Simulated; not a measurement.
# Magnetic order in a calculation of GdNiGe₃

GdNiGe₃, orthorhombic, space group Cmmm (No. 65). Collinear spins, PBE+U. Arrows show the moments; their direction in space is only a way to draw them. Other atoms are drawn small. Thin lines mark a cell that repeats in the calculation.

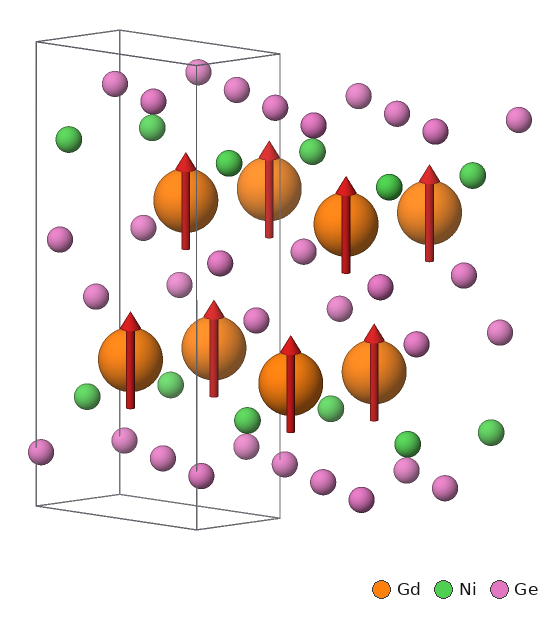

The Gd atoms carry 7.10 μB each, as the program attributes them to the atoms. All Gd moments point the same way: the order is ferromagnetic. One run doesn't tell whether another order has a lower energy.

Cost of the run (SCF, PBE+U, spin-polarised, GdNiGe3, 10 atoms, k-mesh 8×8×8, cutoff 420 eV): 2.6 min of wall time on 8 threads of Arm Neoverse V1, shared host.
